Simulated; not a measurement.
# Si2H3 (doublet): correlated methods under varied settings at a displaced geometry (v2)

Aim: run Si2H3 (doublet) at one geometry under a spread of methods and options, and see what each costs and gives.

Method: the settings change from run to run; program: unnamed code, Gaussian basis.

20 further runs of the same task are left out: 9 that didn't finish, 11 set aside as unsound or not needed.

### 1 The system

The geometry is a PBE0/def2-TZVP stationary point (not a proven minimum) with its atoms shifted at random (size 0.100 Å).

5 atoms, charge 0, spin multiplicity 2.

Atoms are counted from 1 here; the program's logs count them from 0.

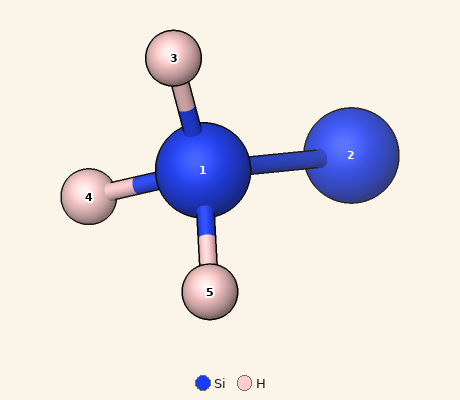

The geometry (silicon blue, hydrogen pink); atoms are numbered from 1 in the order of the file.

### 2 BCCD(T) on ROHF/STO-3G

File in.yaml:

```yaml
crystal:
  periodic: [false, false, false]
  atoms:
    - {symbol: Si, position_ang: [0.086727, -0.000536, 1.091976]}
    - {symbol: Si, position_ang: [-0.076123, 0.007837, -1.264418]}
    - {symbol: H, position_ang: [0.562088, 1.181607, 1.767052]}
    - {symbol: H, position_ang: [-1.399707, -0.079861, 1.355527]}
    - {symbol: H, position_ang: [0.542146, -1.305178, 1.682383]}
basis:
  gaussian: {orbitals: STO-3G}
magnetization: {spin_polarized: false, initial_magnetization: 1}
correlation: {method: bccd_t, electrons: outside_noble_gas}
```

The run is started by

```sh
$ dft run in.yaml --threads 1 --pin off --events-out ev --progress --plain --max-ram 2393MiB
```

The program printed, shortened:

```text
Functional definition: HF
  name "HF"
  cite "Fock, Z. Phys. 61, 126 (1930) doi:10.1007/BF01340294"
  parent pbe
[...]
227 factors; integrals over basis functions are off by at most 3.4e-5 eV
[...]
mean field -15587.70810878 eV, -572.8377072698 hartree, gradient 7.1e-7 eV, S^2 0.750000; 6 other end points of the search recorded, 0 dependent functions left out
determinant -15587.70810878 eV, -572.8377072698 hartree, with singles and doubles -15590.10880312 eV, -572.9259311593 hartree
determinant -15587.60618320 eV, -572.8339615736 hartree, with singles and doubles -15590.00695237 eV, -572.9221882132 hartree
determinant -15587.70810878 eV, -572.8377072698 hartree, with singles and doubles -15590.10878436 eV, -572.9259304701 hartree
determinant -15587.60618320 eV, -572.8339615736 hartree, with singles and doubles -15590.00694901 eV, -572.9221880898 hartree
[...]
10 core orbitals not correlated: weight in the atoms' cores, before any rotation towards them, 1.000 or more for the frozen orbitals, at most 0.000 for the correlated occupied ones
reference -15587.70810878 eV, -572.8377072698 hartree; 6, 5 occupied and 5, 6 virtual orbitals, 227 factors
second order -1.57173506 eV of doubles, -0.00858328 eV of singles
cycle   1  -2.40085449 eV  change   -1.8e-4 eV  update   2.5e-3
[...]
cycle   7  -2.39964749 eV  change    6.6e-6 eV  update   1.0e-5
perturbative correction -0.01770056 eV, -0.0006504835 hartree
Total energy: -15590.12545683 eV, -572.9265431720 hartree
```

Run time: 0.45 s. Hardware: 1 thread of Arm Neoverse V2, shared host.

From the report: correlation -2.4173 eV; largest double amplitude 0.10.

### 3 NEVPT2(11,7)/cc-pVDZ

in.yaml, as its differences from that of step 2:

```diff
@@ -9,4 +9,5 @@
 basis:
-  gaussian: {orbitals: STO-3G}
+  gaussian: {orbitals: cc-pVDZ}
 magnetization: {spin_polarized: false, initial_magnetization: 1}
-correlation: {method: bccd_t, electrons: outside_noble_gas}
+correlation: {method: sc_nevpt2, electrons: outside_noble_gas, active_space: {window: {electrons: 11, orbitals: 7}}}
+output: {forces: true}
```

The command is unchanged.

The program printed, shortened:

```text
Functional definition: HF
  name "HF"
  cite "Fock, Z. Phys. 61, 126 (1930) doi:10.1007/BF01340294"
  parent pbe
[...]
496 factors; integrals over basis functions are off by at most 1.1e-3 eV
[...]
mean field -15769.53175727 eV, -579.5196031071 hartree, gradient 5.9e-6 eV, S^2 0.750000; 4 other end points of the search recorded, 0 dependent functions left out
reference -15769.53175727 eV, -579.5196031071 hartree; 16, 15 occupied and 35, 36 virtual orbitals, 496 factors
state -15770.00218859 eV, -579.5368911392 hartree
state -15770.00218859 eV, -579.5368911392 hartree; corrected -15773.60764850 eV, -579.6693893472 hartree
[...]
Total energy: -15773.60764850 eV, -579.6693893472 hartree
Atom 0 at     0.086727    -0.000536     1.091976 Å, force    -0.911904    -1.237323    -0.116628 eV/Å
Atom 1 at    -0.076123     0.007837    -1.264418 Å, force     0.040004     0.042494    -0.327062 eV/Å
Atom 2 at     0.562088     1.181607     1.767052 Å, force     0.526486     0.669434     0.525023 eV/Å
Atom 3 at    -1.399707    -0.079861     1.355527 Å, force     0.029904     0.176049    -0.097596 eV/Å
Atom 4 at     0.542146    -1.305178     1.682383 Å, force     0.315510     0.349346     0.016262 eV/Å
Dipole moment:     0.125543     0.038715    -0.029005 e Å
```

Wall time 1.8 s (1 thread of Arm Neoverse V2, shared host).

From the report: 147 determinants; active occupations 2.00, 2.00, 2.00, 2.00, 1.93, 1.00, 0.07.

### 4 NEVPT2(5,6)/cc-pVDZ

in.yaml, as its differences from that of step 3:

```diff
@@ -9,5 +9,5 @@
 basis:
-  gaussian: {orbitals: cc-pVDZ}
+  gaussian: {orbitals: cc-pVDZ, fitting: {mean_field: def2-universal-jkfit}}
 magnetization: {spin_polarized: false, initial_magnetization: 1}
-correlation: {method: sc_nevpt2, electrons: outside_noble_gas, active_space: {window: {electrons: 11, orbitals: 7}}}
+correlation: {method: sc_nevpt2, electrons: outside_noble_gas, active_space: {window: {electrons: 5, orbitals: 6}, states: [{multiplicity: 2, weights: [1, 1, 1]}], root: 1}}
 output: {forces: true}
```

Launched as before.

The program printed, shortened:

```text
Functional definition: HF
  name "HF"
  cite "Fock, Z. Phys. 61, 126 (1930) doi:10.1007/BF01340294"
  parent pbe
[...]
310 factors; integrals over basis functions are off by at most 3.6e-1 eV
[...]
mean field -15769.53172390 eV, -579.5196018807 hartree, gradient 2.5e-6 eV, S^2 0.750000; 4 other end points of the search recorded, 0 dependent functions left out
reference -15769.53172390 eV, -579.5196018807 hartree; 16, 15 occupied and 35, 36 virtual orbitals, 310 factors
state -15770.24142061 eV, -579.5456827539 hartree
state -15770.05091007 eV, -579.5386816206 hartree
state -15767.65599314 eV, -579.4506700469 hartree
state -15770.24142061 eV, -579.5456827539 hartree; corrected -15774.24783211 eV, -579.6929156607 hartree
state -15770.05091007 eV, -579.5386816206 hartree; corrected -15774.06630744 eV, -579.6862447521 hartree
state -15767.65599314 eV, -579.4506700469 hartree; corrected -15771.92457032 eV, -579.6075373647 hartree
[...]
state -15770.23857481 eV, -579.5455781726 hartree; corrected -15774.25559288 eV, -579.6932008638 hartree
state -15770.04894593 eV, -579.5386094400 hartree; corrected -15774.07654280 eV, -579.6866208948 hartree
state -15767.64875269 eV, -579.4504039650 hartree; corrected -15771.94201602 eV, -579.6081784825 hartree
[...]
WARN: the results are in doubt because another end's mean lies 0.004 eV lower, and its corrected mean 0.012 eV higher
Total energy: -15774.07654280 eV, -579.6866208948 hartree
Atom 0 at     0.086727    -0.000536     1.091976 Å, force    -1.149999    -1.221376     0.164894 eV/Å
Atom 1 at    -0.076123     0.007837    -1.264418 Å, force     0.356800     0.039929    -0.865780 eV/Å
Atom 2 at     0.562088     1.181607     1.767052 Å, force     0.575372     0.741605     0.427479 eV/Å
Atom 3 at    -1.399707    -0.079861     1.355527 Å, force    -0.136654     0.162119     0.385087 eV/Å
Atom 4 at     0.542146    -1.305178     1.682383 Å, force     0.354481     0.277723    -0.111680 eV/Å
Dipole moment:     0.092911     0.043777    -0.015387 e Å
In doubt: another end's mean lies 0.004 eV lower, and its corrected mean 0.012 eV higher
```

Run time: 3.3 s. Hardware: 1 thread of Arm Neoverse V2, shared host.

From the report: 300 determinants; active occupations (of the averaged states) 1.98, 1.63, 0.81, 0.55, 0.02, 0.02. The program marks this result as in doubt; its last lines say why.

### 5 MP2 on UHF/def2-SVP

File in.yaml:

```yaml
crystal:
  periodic: [false, false, false]
  atoms:
    - {symbol: Si, position_ang: [0.086727, -0.000536, 1.091976]}
    - {symbol: Si, position_ang: [-0.076123, 0.007837, -1.264418]}
    - {symbol: H, position_ang: [0.562088, 1.181607, 1.767052]}
    - {symbol: H, position_ang: [-1.399707, -0.079861, 1.355527]}
    - {symbol: H, position_ang: [0.542146, -1.305178, 1.682383]}
basis:
  gaussian: {orbitals: def2-SVP}
magnetization: {spin_polarized: true, initial_magnetization: 1}
correlation: {method: mp2, electrons: outside_noble_gas}
accuracy: high
```

The command is unchanged.

The program printed, shortened:

```text
Functional definition: HF
  name "HF"
  cite "Fock, Z. Phys. 61, 126 (1930) doi:10.1007/BF01340294"
  parent pbe
[...]
994 factors; integrals over basis functions are off by at most 3.7e-9 eV
[...]
mean field -15764.58738692 eV, -579.3379008484 hartree, gradient 2.7e-8 eV, S^2 0.939700; 6 other end points of the search recorded, 0 dependent functions left out
10 core orbitals not correlated: weight in the atoms' cores, before any rotation towards them, 1.000 or more for the frozen orbitals, at most 0.000 for the correlated occupied ones
reference -15764.58738692 eV, -579.3379008484 hartree; 6, 5 occupied and 35, 36 virtual orbitals, 994 factors
second order -4.31806089 eV of doubles, -0.00000000 eV of singles
Total energy: -15768.90544781 eV, -579.4965866591 hartree
```

It took 1.7 s on 1 thread of Arm Neoverse V2, shared host.

From the report: ⟨S²⟩ of the determinant 0.940 (pure doublet: 0.75).

### 6 CASSCF(3,2)/6-31G

in.yaml, as its differences from that of step 5:

```diff
@@ -9,5 +9,5 @@
 basis:
-  gaussian: {orbitals: def2-SVP}
-magnetization: {spin_polarized: true, initial_magnetization: 1}
-correlation: {method: mp2, electrons: outside_noble_gas}
-accuracy: high
+  gaussian: {orbitals: 6-31G}
+magnetization: {spin_polarized: false, initial_magnetization: 1}
+correlation: {active_space: {window: {electrons: 3, orbitals: 2}}}
+output: {forces: true}
```

Same command.

The program printed, shortened:

```text
Functional definition: HF
  name "HF"
  cite "Fock, Z. Phys. 61, 126 (1930) doi:10.1007/BF01340294"
  parent pbe
[...]
376 factors; integrals over basis functions are off by at most 1.9e-4 eV
[...]
mean field -15767.04629414 eV, -579.4282640217 hartree, gradient 1.7e-6 eV, S^2 0.750000; 4 other end points of the search recorded, 0 dependent functions left out
reference -15767.04629414 eV, -579.4282640217 hartree; 16, 15 occupied and 16, 17 virtual orbitals, 376 factors
state -15767.04629414 eV, -579.4282640217 hartree
[...]
Total energy: -15767.04629414 eV, -579.4282640217 hartree
Atom 0 at     0.086727    -0.000536     1.091976 Å, force    -0.928859    -1.211242     0.310466 eV/Å
Atom 1 at    -0.076123     0.007837    -1.264418 Å, force     0.069685     0.046570    -0.872070 eV/Å
Atom 2 at     0.562088     1.181607     1.767052 Å, force     0.555755     0.709214     0.530840 eV/Å
Atom 3 at    -1.399707    -0.079861     1.355527 Å, force    -0.051828     0.174455     0.000677 eV/Å
Atom 4 at     0.542146    -1.305178     1.682383 Å, force     0.355247     0.281003     0.030087 eV/Å
Dipole moment:     0.149399     0.047612     0.031041 e Å
```

Wall time 1.1 s (1 thread of Arm Neoverse V2, shared host).

From the report: 2 determinants; active occupations 2.00, 1.00. With so small a space the active step adds no correlation: the energy is the mean field's.

### 7 CASSCF(5,7)/6-31G*

in.yaml, as its differences from that of step 6:

```diff
@@ -9,5 +9,5 @@
 basis:
-  gaussian: {orbitals: 6-31G}
+  gaussian: {orbitals: "6-31G*"}
 magnetization: {spin_polarized: false, initial_magnetization: 1}
-correlation: {active_space: {window: {electrons: 3, orbitals: 2}}}
-output: {forces: true}
+correlation: {active_space: {window: {electrons: 5, orbitals: 7}, states: [{multiplicity: 2, weights: [1, 1, 1, 0.5]}, {multiplicity: 4, weights: [1]}]}}
+accuracy: high
```

The command is unchanged.

The program printed, shortened:

```text
Functional definition: HF
  name "HF"
  cite "Fock, Z. Phys. 61, 126 (1930) doi:10.1007/BF01340294"
  parent pbe
[...]
883 factors; integrals over basis functions are off by at most 3.9e-9 eV
[...]
mean field -15768.57327420 eV, -579.4843795041 hartree, gradient 1.2e-8 eV, S^2 0.750000; 4 other end points of the search recorded, 0 dependent functions left out
reference -15768.57327420 eV, -579.4843795041 hartree; 16, 15 occupied and 28, 29 virtual orbitals, 883 factors
state -15769.49725005 eV, -579.5183349901 hartree
state -15769.21849859 eV, -579.5080910629 hartree
state -15766.88982178 eV, -579.4225137687 hartree
state -15766.76984787 eV, -579.4181048089 hartree
state -15768.63759879 eV, -579.4867433890 hartree
Total energy: -15768.36179848 eV, -579.4766079145 hartree
```

Wall time 6.5 s (1 thread of Arm Neoverse V2, shared host).

From the report: 735 determinants; active occupations (of the averaged states) 1.98, 1.41, 0.92, 0.65, 0.02, 0.01, 0.01.

### 8 All runs side by side

Where basis and cores are those of an earlier UCCSDT(Q)/cc-pVDZ run (-15775.5292 eV), and the state is the same kind, the miss against it is given. † marks a result that the program doubts.

| level | correlated | functions | energy (eV) | from UCCSDT(Q) (meV) | time |
| --- | --- | --- | --- | --- | --- |
| BCCD(T) on ROHF/STO-3G | outside noble gas | 21 | -15590.1255 |  | 0.45 s |
| NEVPT2(11,7)/cc-pVDZ | outside noble gas | 51 | -15773.6076 | 1921.5 | 1.8 s |
| NEVPT2(5,6)/cc-pVDZ (excited root 1 of an average) † | outside noble gas | 51 | -15774.0765 |  | 3.3 s |
| MP2 on UHF/def2-SVP | outside noble gas | 51 | -15768.9054 |  | 1.7 s |
| CASSCF(3,2)/6-31G |  | 32 | -15767.0463 |  | 1.1 s |
| CASSCF(5,7)/6-31G* (mean of several states) |  | 44 | -15768.3618 |  | 6.5 s |

### 9 Summary of results

| quantity | value |
| --- | --- |
| runs | 6 |
| quickest | BCCD(T) on ROHF/STO-3G, 0.45 s |
| slowest | CASSCF(5,7)/6-31G* (mean of several states), 6.5 s |

In words: Total energies in different bases, with other cores or another treatment of relativity can't be set against each other. CASSCF(5,7)/6-31G* (mean of several states) took 15 times as long as BCCD(T) on ROHF/STO-3G; the jobs differ in more than the method.
